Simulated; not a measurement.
Single-point calculation, with input and output: HfO$_{2}$

HfO$_{2}$ (P4₂/nmc, 6 atoms in the cell), computed with DFT PBE, scalar-relativistic, plane waves, PAW, no spin polarisation.

The structure was made by swapping elements on the sites of another compound; it need not be a known phase. It belongs to a series of runs on one base structure; here: band edges sought over the zone.

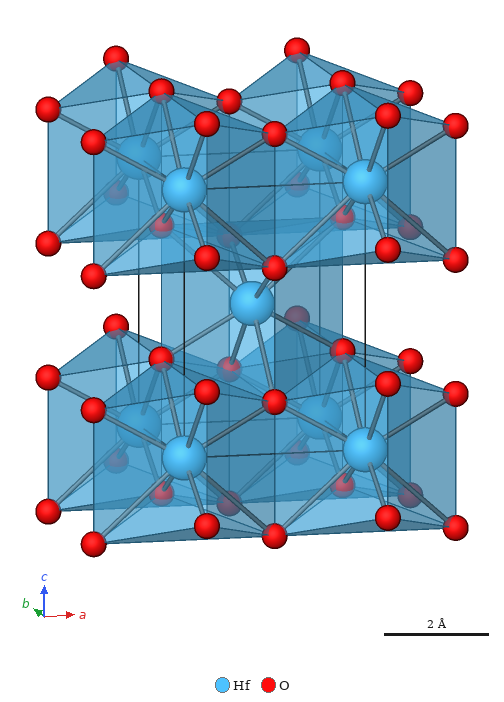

Figure 1. The input geometry (polyhedral view of the cell of the calculation, seen slightly off an axis; polyhedra are completed across the faces of the cell).

Input
```yaml
crystal:
  lattice:
    - [3.6044299412, 0.0, 0.0]
    - [0.0, 3.6044299412, 0.0]
    - [0.0, 0.0, 5.2648570793]
  atoms:
    - { symbol: Hf, position: [0.0, 0.0, 0.0] }
    - { symbol: Hf, position: [0.5, 0.5, 0.5] }
    - { symbol: O, position: [0.0, 0.5, 0.3068553002] }
    - { symbol: O, position: [0.0, 0.5, 0.8068553002] }
    - { symbol: O, position: [0.5, 0.0, 0.6931446998] }
    - { symbol: O, position: [0.5, 0.0, 0.1931446998] }
basis:
  ecutwfc: 420
kpoints:
  mp_grid: { grid: [6, 6, 4] }
  band_path: { path: [VBM, CBM], npoints: 2 }
hamiltonian:
  xc: pbe
scf:
  occupations: { method: gaussian, width: 0.02 }
output:
  forces: true
  stress: true
  eigenvalues: true
checkpoint:
  read: start.run
  write: ck
  compress: false
  write_wavefunctions: false
  write_every: 100000
```

Hardware: 1 thread of AMD EPYC (Zen 3), 32 GiB of memory available, shared host.

Launch command:
```bash
dft run input.yaml --threads 1 --pin off --max-ram 2560MiB --backend cpu --events-out ev --progress --plain --runs-dir out
```

Log
```
Engine: dft, x86_64-unknown-linux-gnu
Pseudopotentials: kind: paw
Pseudopotential: Hf, paw, valence charge 26, recommended cutoff 420 eV (normal), Hf.paw
Pseudopotential: O, paw, valence charge 6, recommended cutoff 420 eV (normal), O.paw
Functional definition: PBE
  parameter kappa = 0.804
  parameter beta = 0.06672455060314922
  exchange = pbe_x(kappa = kappa, mu = beta*pi^2/3)
  correlation = pbe_c(beta = beta)
Crystal: 6 atoms, lattice volume = 68.401 Å³
Basis set: ecut = 420 eV, 1321 PW (Γ), exchange–correlation on 50×50×72 points (8 copies of the dense FFT grid, shifted against one another)
Bands: 46, of which v1, the nominal top of the filled ones, is band 38 counted from 1 (37 counted from 0)
Symmetry: 16 space group operations
Space group: P42/nmc (ITA 137), of the structure as read, at distance tolerance 4.1e-5 Å
k-points: 30 of 144
Non-local potential: Hf, projectors of the file, l = 0: 3, l = 1: 2, l = 2: 2, l = 3: 3
Non-local potential: O, projectors of the file, l = 0: 2, l = 1: 2, l = 2: 1
PAW form: soft (Blöchl's): semilocal exchange-correlation on the pseudo side does not see the compensation charge
PAW one-centre angular grid: Hf, 590 points (default); XC on 64 Gauss nodes
PAW one-centre angular grid: O, 110 points (default); XC on 64 Gauss nodes
Initial density: read from a saved state, or passed on in memory by an earlier SCF of this step, an earlier step, the calling program or the single point that the run made first
Initial wavefunctions: pseudopotential atomic-orbital guess
Functional: x = pbe(κ = 0.804, μ = 0.2195149727645171), c = pbe(β = 0.06672455060314922)
iter 1 solved again at ethr=7.47e-8 eV; its pass at ethr=3.10e-3 eV (dr2=5.68e-5 eV) is discarded
SCF iter   1: F=—  HF=-33723.039887 eV  |F-HF|=—  |Δ(HF+E_count)|=         —  Δρ=6.90e-7  dr2=2.30e-10  ethr=7.47e-8  ⟨swp⟩=3.3  Hψ=8312  notcnv=0
eigensolver tolerance schedule: the retry pair's looser diagonalisation over-reported the residual by 246516.64 of it (diagonalisation noise at an unbounded share of the residual, at the tolerance the schedule requests for it); recorded, not acted on — ethr = c·dr2/N_el stays at c = 1.0e-1
preconditioner: auto → Resta (q_TF=auto, 2.777 Å⁻¹)  ε∞=5.4  [insulator: Δε(μ)=4.671 eV  Ē_g=18.164 eV  σ=0.020 eV  W_gap=1.00  n_scr=28 (ndim 8)  ℏωp=38.1 eV  f_vac=0.064  D(μ)=0.00/eV (n_scr^D=0)  ε∞_Penn≈5.4]
SCF iter   2: F=-33723.039887 eV  HF=-33723.039887 eV  |F-HF|=1.46e-11  |Δ(HF+E_count)|=   7.13e-8  Δρ=4.40e-7  dr2=1.10e-10  ethr=1.00e-12  ⟨swp⟩=6.5  Hψ=5765  notcnv=0
SCF 1 converged in 2 iterations: F = -33723.039887 eV  dr2 = 1.10e-10
  greatest PAW one-centre occupation: 0.999 electrons in one spin orbital (limit 2), on the Hf atom at site 1 (counted from 0), in its partial waves of l = 0
NSCF: frozen V_eff on 40 k-points
NSCF: frozen V_eff on 40 k-points
NSCF: frozen V_eff on 40 k-points
NSCF: frozen V_eff on 40 k-points
NSCF: frozen V_eff on 21 k-points
NSCF: frozen V_eff on 15 k-points
NSCF: frozen V_eff on 27 k-points
NSCF: frozen V_eff on 13 k-points
NSCF: frozen V_eff on 10 k-points
NSCF: frozen V_eff on 3 k-points
SCF converged after 2 iterations
Free energy (F): -33723.039887 eV
Harris-Foulkes:  -33723.039887 eV  (|F-HF|=1.46e-11)
Internal energy: -33723.039887 eV  (E = F + TS)
E sigma→0 (E₀):  -33723.039887 eV
Fermi energy:    16.687574 eV
--- Per-component energies (eV) ---
  E_band       = 29.436692
  E_kinetic    = 1541.932395
  E_local      = -11846.754475  (includes V_loc(G=0)·N_el)
  E_nonlocal   = -2294.351989
  E_hartree    = 5414.265985
  E_xc         = -895.054134
  E_vxc        = -908.928258  (∫ρ·V_xc dr)
  E_paw        = -14485.881331  (= ΣΔE_a)
  E_vpaw       = 2708.997825  (= ΣTr[D̂ρ^β])
  E_aug_tail   = 0.010034  (compensation charges beyond the density's cutoff)
  E_ewald      = -11157.206372
  E_smearing   = -0.000000  (= −TS)
  E_closure    = 0.000000  (closes the sum)
  Σ components = -33723.039887   (vs F -33723.039887, Δ=0.00e0)
--- Forces (eV/Å), atoms counted from 1 ---
  atom   1  Hf    -0.00000000     0.00000000    -0.00000000
  atom   2  Hf     0.00000000     0.00000000     0.00000000
  atom   3  O      0.00000000     0.00000000    -0.00147892
  atom   4  O     -0.00000000     0.00000000    -0.00147892
  atom   5  O      0.00000000     0.00000000     0.00147892
  atom   6  O     -0.00000000     0.00000000     0.00147892
  max |Σ_I F_I| component: 6.94e-18 eV/Å
--- Stress (GPa, compression-positive) ---
        0.000515       0.000000      -0.000000
        0.000000       0.000515       0.000000
       -0.000000       0.000000      -0.003400
  P = ⅓ Tr σ = -0.0008 GPa (-0.008 kbar)
--- Band table (eV; the first three rows and the last of 30) ---
  k-point 0: bands = ["-45.9801", "-45.9669", "-14.9715", "-14.6415", "-14.6415", "-14.6122", "-14.5490", "-14.5490", "-3.5156", "-2.0027", "-1.7659", "-1.2864", "4.1342", "4.1342", "4.1382", "4.1435", "4.1435", "4.1630", "4.1701", "4.1745", "4.1745", "4.1847", "4.1884", "4.1884", "4.1911", "4.3385", "9.2996", "9.7936", "10.0103", "10.0103", "11.8231", "11.8231", "13.0150", "13.0150", "13.5695", "14.1997", "14.2882", "14.2882", "19.0233", "19.0425", "20.1913", "20.3648", "20.6981", "21.6824", "23.1398", "23.1398"]
  k-point 1: bands = ["-45.9782", "-45.9688", "-14.9223", "-14.6685", "-14.6281", "-14.6281", "-14.5626", "-14.5626", "-3.2907", "-2.0743", "-1.8986", "-1.3786", "4.1357", "4.1357", "4.1391", "4.1453", "4.1453", "4.1661", "4.1730", "4.1730", "4.1751", "4.1815", "4.1863", "4.1863", "4.1896", "4.3051", "9.8090", "10.1601", "10.1601", "10.3402", "11.3527", "11.3527", "12.7525", "13.3442", "13.3772", "13.3772", "14.3197", "14.3197", "19.2082", "19.3284", "20.1363", "20.2294", "21.3249", "22.5110", "23.2362", "23.2362"]
  k-point 2: bands = ["-45.9735", "-45.9735", "-14.7989", "-14.7989", "-14.5978", "-14.5978", "-14.5930", "-14.5930", "-2.7173", "-2.7173", "-1.6389", "-1.6389", "4.1374", "4.1374", "4.1468", "4.1468", "4.1507", "4.1507", "4.1718", "4.1718", "4.1737", "4.1737", "4.1838", "4.1838", "4.2402", "4.2402", "10.4684", "10.4684", "10.8283", "10.8283", "11.1444", "11.1444", "11.7203", "11.7203", "13.6356", "13.6356", "14.3518", "14.3518", "19.6418", "19.6418", "19.9548", "19.9548", "22.7306", "22.7306", "23.4677", "23.4677"]
  k-point 29: bands = ["-45.9643", "-45.9643", "-14.8485", "-14.8485", "-14.8485", "-14.8485", "-14.6973", "-14.6973", "-1.6863", "-1.6863", "-1.6863", "-1.6863", "4.1275", "4.1275", "4.1338", "4.1338", "4.1464", "4.1464", "4.1464", "4.1464", "4.1536", "4.1536", "4.1994", "4.1994", "4.1994", "4.1994", "10.0213", "10.0213", "10.0666", "10.0666", "12.5277", "12.5277", "12.5277", "12.5277", "12.8964", "12.8964", "14.2768", "14.2768", "20.1690", "20.1690", "20.5936", "20.5936", "21.4373", "21.4373", "21.4373", "21.4373"]
```

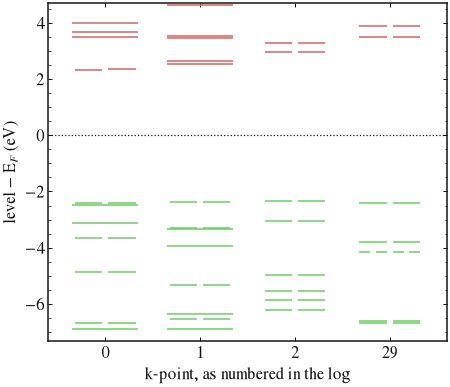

Figure 2. Kohn–Sham levels near the Fermi level (dotted) at the few k-points that the log prints; levels within 0.02 eV of each other stand side by side. Among these points the highest filled and lowest empty levels are 4.67 eV apart, which is the gap on the mesh.

Key numbers

| quantity | value |
| --- | --- |
| outcome | converged |
| space group (tolerance 0.01 Å) | P4₂/nmc (137) |
| electrons treated | 76 |
| free energy | −33723.0399 eV |
| Fermi energy | 16.688 eV |
| gap on the k-point mesh | 4.67 eV |
| gap on the band path | 4.67 eV |
| pressure | 0.00 GPa |
| largest force (length of the vector) | 0.001 eV/Å |
| wall time | 14 s |
| peak memory | 0.41 GiB |

Remarks

Spin–orbit coupling is left out, which matters for Hf.
